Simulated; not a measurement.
# Charge state 0 of V_Mg in MgSc2S4 (Fd-3m), part 2 of 2

One charge state (0) of a vacancy in MgSc2S4 (Fd-3m), run in a cell of 56 host atoms with 1 Mg taken out.

Plane-wave PAW DFT, PBEsol; relaxation and single points of a defect supercell.

So far: Set-up; Geometry, PBEsol.

## (3) Single point

Level of this step: plane-wave PAW DFT, PBEsol; single point of a neutral defect supercell on the structure relaxed with PBEsol.

The relaxed structure is kept and the sampling changed to a 2×2×2 shifted mesh. This run also reports how far each state near the gap is spread.

The sampling is now a 2×2×2 shifted mesh.

q0.point/input.yaml

```yaml
crystal:
  checkpoint: "../q0.relax.run"
  host: checkpoint
basis:
  ecutwfc: 420
  xc_grid: 2
hamiltonian:
  xc: pbesol
kpoints:
  mp_grid: { grid: [2, 2, 2], shift: [0.5, 0.5, 0.5] }
scf:
  occupations: { method: fermi_dirac, width: 0.01 }
  max_iter: 80
output:
  forces: true
  eigenvalues: true
  charged_corrections:
    epsilon: 6.61
    static_epsilon: 15.67
    defect_position: [0.25, 0.75, 0.75]
  eigenstates: { localisation: true }
  populations: true
  band_densities: [{ bands: [v1, v1] }, { bands: [c1, c1] }]
  write_density: true
  write_potential: true
  volumetric_format: npy
  elf: true
checkpoint:
  read: "../q0.relax.run"
  write: "../q0.point.run"
  compress: false
  write_wavefunctions: false
  write_every: 100000
```

The run is started by

```bash
$ dft run input.yaml --threads 4 --pin off --max-ram 14131MiB --backend cpu --events-out ev --progress --plain --runs-dir out
```

Numbers of over 12 decimals in the logs are rounded to 6 here.

What it wrote:

```text
[...]
crystal.checkpoint: the structure is that of <dir>, a `relax` run, at its step 6: its result, under pbesol at a charge of 0 e; 55 atoms read, 0 with a starting moment; crystal.structure_sha256 for this input is
[...]
Crystal: 55 atoms, lattice volume = 1184.527 Å³
Basis set: ecut = 420 eV, 23031 PW (Γ), exchange–correlation on 144×144×144 points (8 copies of the dense FFT grid, shifted against one another)
Bands: 274, of which v1, the nominal top of the filled ones, is band 219 counted from 1 (218 counted from 0)
Symmetry: 1 space group operations
[...]
k-points: 4 of 8 (time reversal used)
[...]
Stability of the state it starts from, as read at its close in the unpolarized treatment: not read negative (Ritz values of 1 − χ₀K, real part plus size of imaginary part, from 1.1 to 1.2, by its mixing steps under no symmetry)
[...]
iter 1 solved again at ethr=1.38e-5 eV; its pass at ethr=3.10e-3 eV (dr2=6.05e-2 eV) is discarded
[...]
SCF iter  15: F=-75579.777822 eV  HF=-75579.777823 eV  |F-HF|=8.01e-8  |Δ(HF+E_count)|=   5.59e-8  Δρ=1.80e-6  dr2=9.21e-8  ethr=2.28e-11  ⟨swp⟩=7.5  Hψ=6930  notcnv=0
SCF 1 converged in 15 iterations: F = -75579.777822 eV  dr2 = 9.21e-8
[...]
SCF converged after 15 iterations
Free energy (F): -75579.777822 eV
[...]
Internal energy: -75579.750517 eV  (E = F + TS)
E sigma→0 (E₀):  -75579.764170 eV
Entropy (-TS):   -0.027306 eV (-0.496 meV/atom)
Fermi energy:    5.622942 eV
[...]
--- Forces (eV/Å), atoms counted from 1 ---
  atom   1  Mg    -0.00640190    -0.00149518    -0.00374417
  atom   2  Mg    -0.00655178    -0.01058808    -0.01141949
  [... 9 atoms left out ...]
  atom  12  Sc     0.00671472     0.02954746    -0.00862915
  atom  13  Sc    -0.02287503    -0.02380281     0.07512594
  [... 2 atoms left out ...]
  atom  16  Sc    -0.02373136     0.07301482    -0.02557222
  [... 2 atoms left out ...]
  atom  19  Sc     0.03061070    -0.00797152     0.00947216
  [... 1 atom left out ...]
  atom  21  Sc    -0.00534204     0.00941868     0.03119750
  [... 1 atom left out ...]
  atom  23  Sc     0.07207893    -0.02616254    -0.02426124
  [... 1 atom left out ...]
  atom  25  S      0.00540377    -0.01897622     0.03206089
  [... 11 atoms left out ...]
  atom  37  S     -0.01906190     0.02812406     0.01175273
  [... 3 atoms left out ...]
  atom  41  S     -0.00305657    -0.00110864     0.00352781
  [... 11 atoms left out ...]
  atom  53  S      0.02306186     0.00172378    -0.01291721
  [... 2 atoms left out ...]
  max |Σ_I F_I| component: 1.26e-4 eV/Å
--- Band table (eV) ---
[...]
[... further k-points left out ...]
--- Löwdin populations: 55 sites ---
  site symbol       q [e]
     0     Mg      8.5565
     1     Mg      8.5561
  [... 9 atoms left out ...]
    11     Sc     10.1915
    12     Sc     10.1923
  [... 2 atoms left out ...]
    15     Sc     10.1927
  [... 2 atoms left out ...]
    18     Sc     10.1917
  [... 1 atom left out ...]
    20     Sc     10.1921
  [... 1 atom left out ...]
    22     Sc     10.1930
  [... 1 atom left out ...]
    24      S      6.4395
  [... 11 atoms left out ...]
    36      S      6.4401
  [... 3 atoms left out ...]
    40      S      6.4385
  [... 11 atoms left out ...]
    52      S      6.4395
  [... 2 atoms left out ...]
  spilling = 0.004916 (of n_electrons = 438.000000)
--- Band densities, each state counted as filled ---
  window                                       electrons  max residual (eV)  cut levels
  bands: [v1, v1]                               2.000000             4.0e-9           0
  bands: [c1, c1]                               2.000000             2.9e-9           0
```

It took 1.8 min on 4 threads of Arm Neoverse V2, shared host; peak memory 5.5 GiB.

Under PBEsol at a 2×2×2 shifted mesh the largest force component on this structure is 0.08 eV/Å.

From eigenstates.tsv, first k-point; energies on the run's zero. The participation number counts the atoms that a state is spread over, of 55; bands count from 0.

```
spin  band  energy (eV)  occupation  participation  largest share on  share
both   214        5.160        2.00            8.6               S41   0.31
both   215        5.261        2.00           33.0               S29   0.05
both   216        5.380        2.00           27.9               S41   0.08
both   217        5.380        2.00           27.9               S41   0.08
both   218        5.621        1.08           35.4               S37   0.05
both   219        5.628        0.74           35.4               S53   0.05
both   220        7.633        0.00           27.4              Sc10   0.08
both   221        7.691        0.00           27.8              Sc14   0.07
both   222        7.713        0.00           27.3              Sc14   0.07
both   223        7.932        0.00           30.3              Sc13   0.05
both   224        7.933        0.00           28.7              Sc16   0.07
```

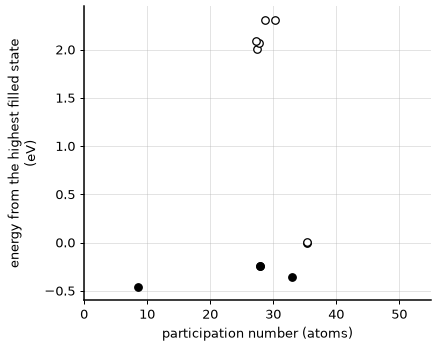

States next to the filling edge at the first k-point: energy against spread. Filled marks are occupied, open marks empty.

Valence electrons by atom (Löwdin), nearest atoms first, with the excess over far atoms of the same element, which can also hold differences between inequivalent host sites (the log counts sites from 0):

```
atom  distance from the centre (Å)  electrons  excess
 S41                          2.43      6.439  -0.242
 S37                          2.43      6.440  -0.240
 S25                          2.44      6.440  -0.241
 S53                          2.44      6.440  -0.241
Sc19                          4.32     10.192   0.012
Sc12                          4.32     10.191   0.012
Sc21                          4.32     10.192   0.012
Sc13                          4.32     10.192   0.012
```

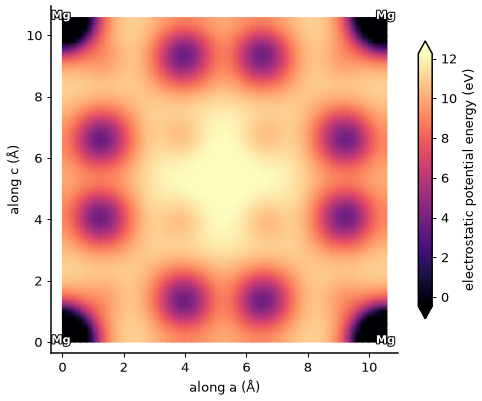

Electrostatic potential energy in the ac plane at fractional y = 0.750, through the centre, with atoms of Mg within 0.45 Å of it. With pseudopotentials it is smooth inside the atoms' cores, unlike the true potential.

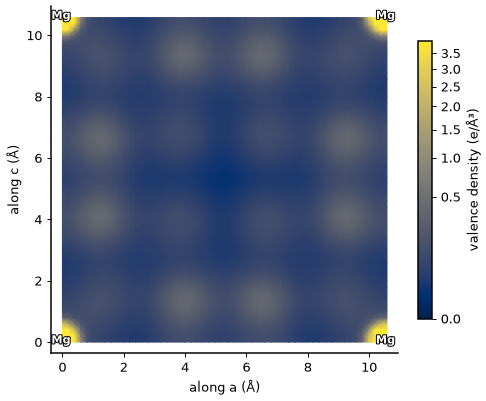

Valence density in the ac plane at fractional y = 0.750, through the centre, with atoms of Mg within 0.45 Å of it. It is the smooth field of the valence electrons, not physical close to the nuclei. The colour scale is stretched toward low values.

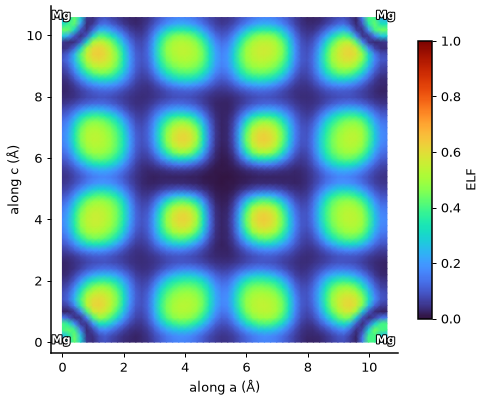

ELF in the ac plane at fractional y = 0.750, through the centre, with atoms of Mg within 0.45 Å of it. It is the smooth field of the valence electrons, not physical close to the nuclei.

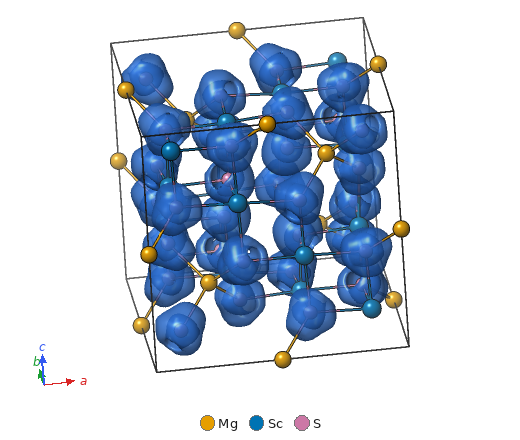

Surface of ELF = 0.83.

From the caveats of place-levels on the PBEsol run of this state at a 2×2×2 shifted mesh, each cut to its opening words:

- charge 0: its displacements don't fall off away from the defect: farther atoms stand 0.017 Å off the host's places

## (4) Results

| Quantity | Value |
| --- | --- |
| charge | 0 |
| total moment | none, the run has no spin polarisation |
| energy gained in the first finished relaxation of this state as set up | 0.85 eV, from the randomly displaced start |
| largest displacement from the ideal sites | 0.07 Å |
| atoms nearest to the centre | S 2.43, S 2.43, S 2.44, S 2.44, Sc 4.32, Sc 4.32, Sc 4.32, Sc 4.32, Sc 4.32, Sc 4.32, Sc 4.33, Sc 4.33, Sc 4.33, Sc 4.34 Å |
| states at the filling edge | filled in part |

What this shows: At charge 0 the cell relaxes by 0.85 eV from its start (a figure that depends in part on that start) in its first finished relaxation; after the last one (PBEsol) atoms stand up to 0.07 Å from the ideal sites. place-levels (PBEsol) holds charge 0 at 2 μB (lowest) and 0 μB (0.00 eV over the lowest), and puts (+1/0) at 0.00 eV (with band filling) and (0/−1) at 0.09 eV above the valence top, with a gap of 1.46 eV. The energy fell by 0.854 eV from the randomly displaced start; against the sites as typed, Sc16 ends farthest off, by 0.07 Å, once the mean shift is taken out. Under PBEsol at a 2×2×2 shifted mesh, some levels at the filling edge are filled in part, under a smearing of 0.01 eV. What this leaves open: PBEsol makes the gap too small and tends to spread out bound carriers.

[Logs are printed without paths, hosts, clocks, repeated set-up lines and the standing remarks that a program may print on its own settings, such as how far it seeks lower states.]

[Hosts, paths, dates, database ids (printed as entryN), source tags and the programs' standing remarks are cut or masked in the printed files.]

[A defect's name tells the site on which it was built; relaxed atoms can leave that site.]

[For some hosts the program warned that the k-mesh of the response run may be too coarse for force constants and the static dielectric constant; such warnings are not shown here.]
